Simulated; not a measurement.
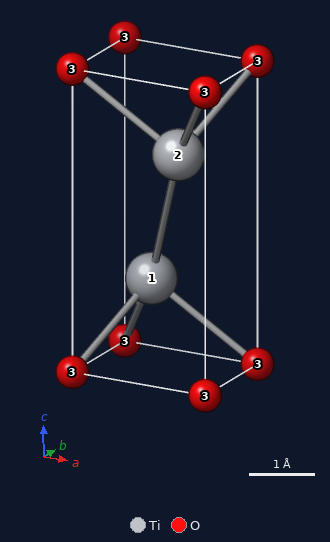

Fig. 1: The structure as given in the input (ball-and-stick view of the cell of the calculation, set on other vectors, seen slightly off an axis; atoms are numbered from 1 in the order of the input). An atom can appear more than once, as a periodic image.

Ti2O: single-point calculation

Ti2O (P-3m1, 3 atoms in the cell), computed with DFT, revPBE, plane waves, PAW, no spin polarisation.

The structure derives from an entry of the Crystallography Open Database. Figures and captions count atoms from 1; the log counts them from 0 in places.

**The input**
```yaml
crystal:
  lattice:
    - [2.978970545, 0.0, 0.0]
    - [-1.4894852725, 5.4540474784, 0.0]
    - [1.4894852725, 1.2203229175, 2.2729960642]
  atoms:
    - { symbol: Ti, position: [0.4004964925, 0.7338298258, 0.9328368408] }
    - { symbol: Ti, position: [0.5995035075, 0.2661701742, 0.0671631592] }
    - { symbol: O, position: [0.0, 0.0, 0.0] }
basis:
  ecutwfc: 420
kpoints:
  mp_grid: { grid: [12, 7, 15] }
hamiltonian:
  xc: revpbe
scf:
  occupations: { method: gaussian, width: 0.1 }
output:
  forces: true
  eigenvalues: true
  stress: true
```

Machine: 2 threads of Intel Xeon @ 2.50GHz (Skylake/Cascade Lake), 192 GiB of memory available, shared host.

Run as:
```bash
dft run input.yaml --threads 2 --pin off --max-ram 5120MiB --backend cpu --events-out ev --progress --plain --runs-dir out
```

**Log**
```
Warning: crystal.symmetry: narrowed to the stabiliser of the k-point mesh — unitary ops 12 → 2; excluded 10 operations that carry a point of the 12×7×15 mesh (shift [0, 0, 0]) off the mesh (the run samples exactly the mesh kpoints.mp_grid names, as under crystal.symmetry.detect: false, and its converged state has the mesh's symmetry, not the crystal's; ε∞, the Born charges and the force constants of a linear response (`dielectric:` by the response, `phonons.method: dfpt`) are averaged over those of the crystal's operations that the state keeps within a tolerance, where `mesh_tensors`, `unaveraged_element` or `gamma_mean_max_change_ev_ang2` stands beside them; a row that `dielectric.field_direction` solves alone is averaged likewise, with nothing beside; a Γ-centred mesh of equal divisions is mapped onto itself by every operation and keeps the whole group, as does a half-shifted one under kpoints.further_shifts: images)
Engine: dft, x86_64-unknown-linux-gnu
Pseudopotentials: kind: paw
Pseudopotential: Ti, paw, valence charge 12, recommended cutoff 420 eV (normal), Ti.paw
Pseudopotential: O, paw, valence charge 6, recommended cutoff 420 eV (normal), O.paw
Functional definition: revPBE
  parameter kappa = 1.245
  parameter beta = 0.06672455060314922
  exchange = pbe_x(kappa = kappa, mu = beta*pi^2/3)
  correlation = pbe_c(beta = beta)
Crystal: 3 atoms, lattice volume = 36.930 Å³
Basis set: ecut = 420 eV, 701 PW (Γ), exchange–correlation on 40×80×40 points (8 copies of the dense FFT grid, shifted against one another)
Bands: 19, of which v1, the nominal top of the filled ones, is band 15 counted from 1 (14 counted from 0)
Symmetry: 2 space group operations
k-points: 631 of 1260
Non-local potential: Ti, projectors of the file, l = 0: 3, l = 1: 2, l = 2: 3, l = 3: 1
Non-local potential: O, projectors of the file, l = 0: 2, l = 1: 2, l = 2: 1
PAW form: soft (Blöchl's): semilocal exchange-correlation on the pseudo side does not see the compensation charge
PAW frozen core: Ti, regenerated for the run's functional, and the local potential with it (the file was generated under x = pbe(κ = 0.804, μ = 0.2195149727645171), c = pbe(β = 0.06672455060314922))
PAW frozen core: O, regenerated for the run's functional, and the local potential with it (the file was generated under x = pbe(κ = 0.804, μ = 0.2195149727645171), c = pbe(β = 0.06672455060314922))
PAW one-centre angular grid: Ti, 590 points (default); XC on 64 Gauss nodes
PAW one-centre angular grid: O, 110 points (default); XC on 64 Gauss nodes
Initial density: superposition of atomic densities (neutral atoms: chi_scale 0, normalization atom), corrected by the library's trained network
Initial wavefunctions: pseudopotential atomic-orbital guess
Functional: x = revpbe(κ = 1.245, μ = 0.2195149727645171), c = pbe(β = 0.06672455060314922)
SCF iter   1: F=—  HF=-5577.080020 eV  |F-HF|=—  |Δ(HF+E_count)|=         —  Δρ=7.61e-3  dr2=2.14e-2  ethr=1.77e-3  ⟨swp⟩=4.1  Hψ=44927  notcnv=0
preconditioner: auto → Kerker (q_TF=auto, 2.635 Å⁻¹)  [metal: Δε(μ)=0.005 eV  Ē_g=8.024 eV  σ=0.100 eV  W_gap=0.03  n_scr=10 (ndim 8)  ℏωp=22.9 eV  f_vac=0.000  D(μ)=1.05/eV (n_scr^D=2)]
SCF iter   2: F=—  HF=-5577.078069 eV  |F-HF|=—  |Δ(HF+E_count)|=   1.95e-3  Δρ=4.48e-3  dr2=9.86e-3  ethr=7.15e-5  ⟨swp⟩=1.0  Hψ=17037  notcnv=0
SCF iter   3: F=—  HF=-5577.076626 eV  |F-HF|=—  |Δ(HF+E_count)|=   1.44e-3  Δρ=9.60e-4  dr2=8.65e-4  ethr=3.29e-5  ⟨swp⟩=2.0  Hψ=13925  notcnv=0
SCF iter   4: F=—  HF=-5577.076419 eV  |F-HF|=—  |Δ(HF+E_count)|=   2.07e-4  Δρ=3.82e-4  dr2=1.07e-4  ethr=2.88e-6  ⟨swp⟩=2.0  Hψ=15685  notcnv=0
SCF iter   5: F=—  HF=-5577.076403 eV  |F-HF|=—  |Δ(HF+E_count)|=   1.55e-5  Δρ=1.10e-4  dr2=4.07e-6  ethr=3.57e-7  ⟨swp⟩=2.0  Hψ=15504  notcnv=0
SCF iter   6: F=—  HF=-5577.076445 eV  |F-HF|=—  |Δ(HF+E_count)|=   4.18e-5  Δρ=2.39e-5  dr2=1.78e-7  ethr=1.36e-8  ⟨swp⟩=2.1  Hψ=16513  notcnv=0
SCF iter   7: F=-5577.076445 eV  HF=-5577.076445 eV  |F-HF|=6.79e-9  |Δ(HF+E_count)|=   9.60e-9  Δρ=5.94e-6  dr2=1.35e-8  ethr=3.33e-10  ⟨swp⟩=5.0  Hψ=46672  notcnv=0
SCF 1 converged in 7 iterations: F = -5577.076445 eV  dr2 = 1.35e-8
  greatest PAW one-centre occupation: 0.999 electrons in one spin orbital (limit 2), on the Ti atom at site 1 (counted from 0), in its partial waves of l = 0
```

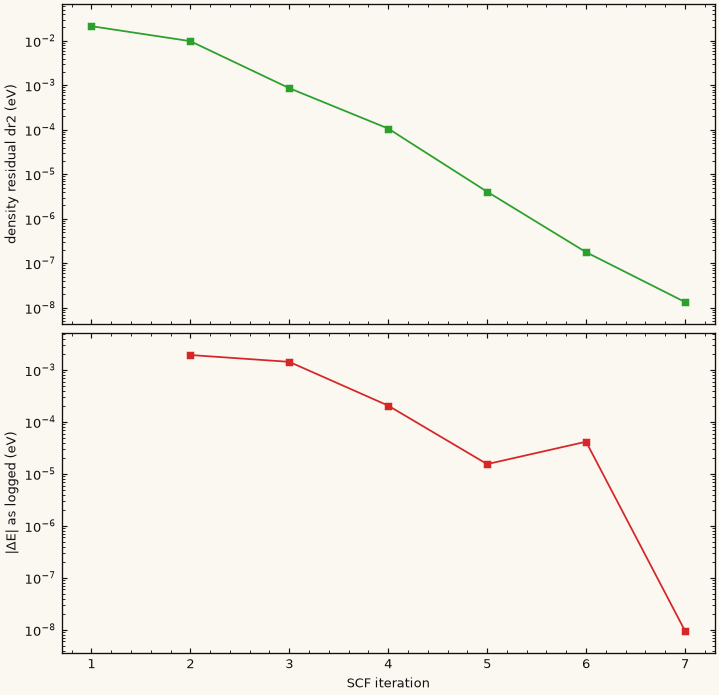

Fig. 2: Convergence of the self-consistent field: density residual dr2 and size of the energy change against the SCF iteration. The residual falls at every step.

```
SCF converged after 7 iterations
Free energy (F): -5577.076445 eV
Harris-Foulkes:  -5577.076445 eV  (|F-HF|=6.79e-9)
Internal energy: -5577.071215 eV  (E = F + TS)
E sigma→0 (E₀):  -5577.073830 eV
Entropy (-TS):   -0.005230 eV (-1.743 meV/atom)
Fermi energy:    15.191831 eV
--- Per-component energies (eV) ---
  E_band       = -267.308597
  E_kinetic    = 722.919748
  E_local      = -1779.380217  (includes V_loc(G=0)·N_el)
  E_nonlocal   = 60.921217
  E_hartree    = 722.180678
  E_xc         = -270.899030
  E_vxc        = -340.550815  (∫ρ·V_xc dr)
  E_paw        = -2259.903730  (= ΣΔE_a)
  E_vpaw       = -375.586574  (= ΣTr[D̂ρ^β])
  E_aug_tail   = 0.002648  (compensation charges beyond the density's cutoff)
  E_ewald      = -2772.821467
  E_core_change = -0.091063  (= ΣΔE_core)
  E_smearing   = -0.005230  (= −TS)
  E_closure    = -0.000000  (closes the sum)
  Σ components = -5577.076445   (vs F -5577.076445, Δ=0.00e0)
--- Forces (eV/Å), atoms counted from 1 ---
  atom   1  Ti     0.00421036    -0.10489320     0.05526869
  atom   2  Ti    -0.00421036     0.10489320    -0.05526869
  atom   3  O      0.00000000     0.00000000     0.00000000
  max |Σ_I F_I| component: 0.00e0 eV/Å
--- Stress (GPa, compression-positive) ---
        3.137670      -0.005404       0.013874
       -0.005404       3.259452      -0.130226
        0.013874      -0.130226       3.190766
  P = ⅓ Tr σ = 3.1960 GPa (31.960 kbar)
--- Band table (eV; the first three rows and the last of 631) ---
  k-point 0: bands = ["-42.1599", "-42.0434", "-18.7368", "-18.1325", "-18.1322", "-18.0524", "-18.0520", "-18.0465", "-5.9825", "7.5779", "9.1620", "9.1623", "11.4353", "15.0373", "15.3837", "15.7255", "15.7259", "16.2625", "16.2627"]
  k-point 1: bands = ["-42.1549", "-42.0429", "-18.7188", "-18.1558", "-18.1377", "-18.0747", "-18.0555", "-18.0525", "-5.9597", "7.6055", "8.9846", "9.1498", "11.6456", "14.6817", "15.4614", "15.7923", "15.9381", "15.9415", "16.2239"]
  k-point 2: bands = ["-42.1408", "-42.0414", "-18.6707", "-18.2218", "-18.1521", "-18.1346", "-18.0684", "-18.0658", "-5.8994", "7.6891", "8.6183", "9.1126", "12.0685", "14.2639", "15.4082", "15.7578", "15.8174", "15.9878", "16.4976"]
  k-point 630: bands = ["-42.0562", "-42.0185", "-18.6251", "-18.4885", "-18.3717", "-18.2836", "-18.1876", "-18.1241", "-5.5562", "7.0248", "8.3120", "8.6782", "12.7294", "13.8526", "14.5372", "16.3959", "16.8076", "17.7169", "17.8784"]
```

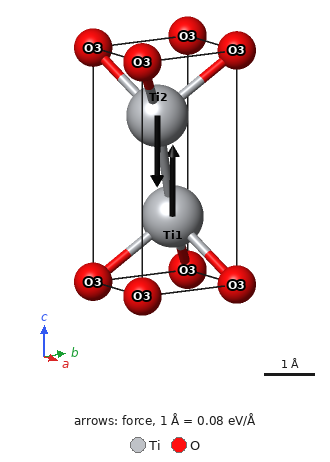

Fig. 3: Forces on the atoms as black arrows (ball-and-stick view of the cell of the calculation, set on other vectors, seen slightly off an axis; atoms are numbered from 1 in the order of the input). The largest act on Ti1, Ti2 (0.12 eV/Å). The geometry is not a stationary point of this energy.

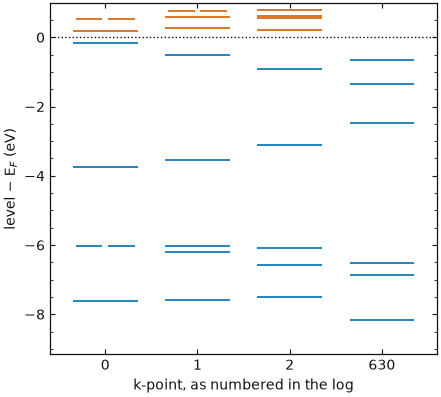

Fig. 4: Kohn–Sham levels near the Fermi level (dotted) at the few k-points that the log prints; levels within 0.02 eV of each other stand side by side. The system is metallic on the full mesh.

**Summary**

| quantity | value |
| --- | --- |
| outcome | converged |
| space group (tolerance 0.01 Å) | P-3m1 (164) |
| electrons treated | 30 |
| free energy | −5577.0764 eV |
| Fermi energy | 15.192 eV |
| gap on the k-point mesh | none (metallic) |
| pressure | 3.20 GPa |
| largest force (length of the vector) | 0.119 eV/Å |
| wall time | 23 s (CPU time 43 s) |
| peak memory | 0.68 GiB |

**Remarks**

Settings chosen away from the usual ones: hamiltonian.xc set to revpbe (from pbe). The program warns: the k-point mesh lowers the symmetry that the run can use.
